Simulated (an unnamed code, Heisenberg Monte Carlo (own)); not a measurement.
# LiVS2: checking a spin model with pencil and paper

Given the computed couplings of LiVS2, work out by hand what they imply, and check the program's own numbers.

Calculated with the unnamed code; LDA with U = 3.2 eV on V d; plane-wave spin-polarised DFT, collinear, default PAW files, exchange couplings from one run's states.

In doubt: couplings from runs with rigid moments are approximate, which bears on exchange couplings and what follows from them.

## 1. Set-up

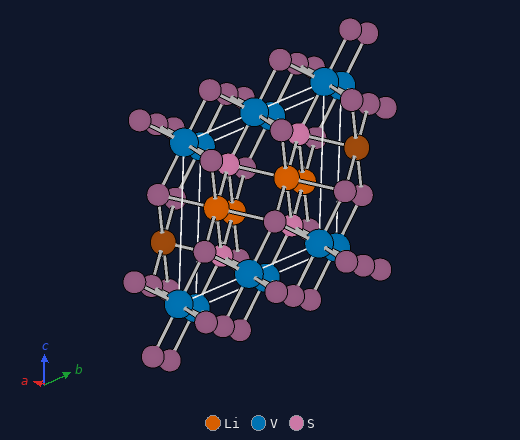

The starting structure, seen from a free direction (lithium orange, vanadium blue, sulfur pink). Some periodic images of atoms are drawn too.

## 2. Given

input.yaml reads:

```yaml
crystal:
  lattice:
    - [3.3803, 0.0, 0.0]
    - [-3.3803, 5.8548513448, 0.0]
    - [-1.69015, 2.9274256724, 6.1381]
  atoms:
    - { symbol: Li, position: [0.0, 0.75, 0.5] }
    - { symbol: Li, position: [0.0, 0.25, 0.5] }
    - { symbol: V, position: [0.0, 0.0, 0.0], spin: 1.7 }
    - { symbol: V, position: [0.0, 0.5, 0.0], spin: -1.7 }
    - { symbol: S, position: [0.3333333333, 0.2158333334, 0.235] }
    - { symbol: S, position: [0.3333333333, 0.7158333334, 0.235] }
    - { symbol: S, position: [0.6666666667, 0.7841666666, 0.765] }
    - { symbol: S, position: [0.6666666667, 0.2841666666, 0.765] }
magnetization:
  spin_polarized: true
kpoints:
  mp_grid: { grid: [10, 5, 10] }
  band_path:
    path:
      - [0.0, 0.0, 0.0]
      - [-0.5379098953, 0.5379098953, 0.2689549476]
      - [-0.4620901047, 0.4620901047, -0.2689549476]
      - [0.0, 0.0, -0.5]
      - [0.0, 0.0, 0.0]
      - [0.0, -0.5, -0.5]
      - [-0.5, 0.0, -0.25]
    npoints: 11
hamiltonian:
  xc: lda
  hubbard:
    sites: [{ species: V, l: d, u_eff: 3.2, starting_ns: occupation_matrices }]
scf:
  occupations: { method: fermi_dirac, width: 0.1 }
  lower_state_search: "off"
output:
  write_bands: true
  eigenstates:
    nscf_kmesh: { grid: [10, 10, 10] }
    top_band: c42
    exchange_couplings: { magnetic: [{ species: V }] }
checkpoint:
  read: ground.run
```

Launch:

```
$ dft run input.yaml --threads 2 --pin off --max-ram 5120MiB --backend cpu --events-out ev --progress --plain --runs-dir out
```

Numbers of over 12 decimals in the logs are rounded to 6 here.

Output:

```text
[...]
k-point 0 ↑: bands = [... 24 lower, 7.0570, 7.1386, 8.1847, 8.2043, 8.6392, 9.5781, 10.4683, 10.8350, ... 6 higher]
  k-point 1 ↑: bands = [... 24 lower, 6.9536, 7.0657, 8.1783, 8.1978, 8.6967, 9.6239, 10.4912, 10.8564, ... 6 higher]
  k-point 2 ↑: bands = [... 24 lower, 6.7464, 7.0806, 8.1617, 8.1812, 8.7951, 9.7272, 10.5486, 10.9054, ... 6 higher]
  k-point 140 ↓: bands = [... 24 lower, 5.7465, 5.9685, 7.1951, 7.6924, 9.4677, 10.0732, 10.4166, 10.8800, ... 6 higher]
Occupation matrices written to <dir>
[key lines of the parts left out:]
SCF converged after 11 iterations
Magnetization: -0.0000 μB (28.0000 up, 28.0000 down)
Free energy (F): -9606.316137 eV
Fermi energy:    8.530294 eV
```

Wall time 5.5 min (2 threads of Arm Neoverse V2, shared host); peak memory 3 GiB; 10 min of CPU time.

No rotation is typed; constrained moments failed or did not fit here, and the run fell back to rigid ones.

This run about the antiferromagnetic state, at rigid moments, gave the couplings below. The convention is E = −Σ J_ij e_i·e_j over ordered pairs of unit vectors, so every pair counts twice and J > 0 favours parallel moments. The V atoms that carry the moments see the same couplings, so one of them stands for all; s is +1 for neighbours whose moment is parallel in this state and −1 for opposed ones.

```csv
distance (Å),neighbours z,s,J (meV)
3.38,2,+1,2.61
3.38,4,-1,-3.97
5.85,2,+1,-0.454
5.85,4,-1,-0.32
6.14,2,-1,-0.118
6.76,4,+1,-0.929
6.76,2,+1,-0.75
```

Shells beyond 6.76 Å are left out: from this cut on the running sum stays, over the next shells, within 2.5 % of the sum out to 11.7 Å, so closeness to the program's value is partly built in; the exercise shows the formula.

## 3. The molecular field

Replace the neighbours of one spin by their thermal mean, ⟨e_j⟩ = s_j m ẑ. Since each pair enters the energy twice, the spin feels E = −h e_z with h = 2 J₀ m and J₀ = Σ z s J. A classical unit vector in this field has m = L(h/k_BT), and the Langevin function starts as L(x) ≈ x/3. A solution with m ≠ 0 first appears where 2 J₀/(3 k_BT) = 1.

| distance (Å) | z × s × J | term (meV) | running J₀ (meV) | 2 J₀/3k_B (K) |
| --- | --- | --- | --- | --- |
| 3.38 | 2 × (+1) × (2.61) | 5.22 | 5.22 | 40.4 |
| 3.38 | 4 × (-1) × (-3.97) | 15.9 | 21.1 | 163 |
| 5.85 | 2 × (+1) × (-0.454) | -0.908 | 20.2 | 156 |
| 5.85 | 4 × (-1) × (-0.32) | 1.28 | 21.5 | 166 |
| 6.14 | 2 × (-1) × (-0.118) | 0.236 | 21.7 | 168 |
| 6.76 | 4 × (+1) × (-0.929) | -3.72 | 18.0 | 139 |
| 6.76 | 2 × (+1) × (-0.75) | -1.5 | 16.5 | 128 |

With k_B = 0.08617 meV/K: T = 2 × 16.49 / (3 × 0.08617) = 128 K. The program, summing all shells, gives 127 K.

## 4. A check against total energies

The energy of a collinear order is −Σ z s J a spin, with the signs s of that order. Summed by program over every pair out to 11.7 Å, against the free energies of self-consistent runs at a smearing of 0.1 eV (meV a magnetic atom, above «antiferro q=(0,1/2,1/2) +−»; q in fractions of the reciprocal vectors of the smallest cell):

| typed order | from the couplings | self-consistent | largest moment (μB) |
| --- | --- | --- | --- |
| antiferro q=(0,1/2,0) +− | 0.339 | 0.345 | 1.69 |
| ferro + | 35.1 | 25.3 | 1.76 |
| antiferro q=(0,0,1/2) +− | 35.9 | 26.1 | 1.76 |

## 5. Results

* J₀ from the table: 16.5 meV
* mean-field temperature by hand: 128 K
* mean-field temperature of the program: 127 K

**Reading.** The table gives J₀ = 16.5 meV and a mean-field temperature of 128 K, 0.088 % from the program's value. Summed by distance, the neighbours at 3.38 Å support the order most, with 21.1 meV. The negative terms, 3 of 7, work against the order and lower J₀ by 6.12 meV together. The couplings miss the energies of the other orders by up to 39 %; leaving out the last 1 Å of pairs moves the sums by up to 0.133 meV. Fluctuations lower the estimate: 50.4 K by Monte Carlo (own code), smoothed heat-capacity peak, against 127 K in mean field.

**Limits.** In sibling runs with other settings (the Hubbard U; 1 of 1 at rigid moments) this order is in none of them the lowest by its couplings. This exercise is set only for crystals whose listed pairs give the program's mean-field value within 4 %, so that agreement is no test of the method. Temperatures are for classical spins of fixed length. Couplings at rigid moments can miss size and sign. The cell is a database entry; whether it is the phase that this substance takes at low temperature was not checked, so the results belong to this structure alone. The program's own search for lower states was off in the run that this rests on.

[Logs and program files are shortened in this print: banners, set-up blocks, solver, clock and traceback lines can be left out without a mark of their own.]

[Logs are printed without paths, hosts, clocks, repeated set-up lines and the standing remarks that a program may print on its own settings, such as how far it seeks lower states.]

[Hosts, paths, dates, database ids (printed as entryN), source tags and the programs' standing remarks are cut or masked in the printed files.]

[Where a cell is said to come from a database of computed structures, the database is the Materials Project.]
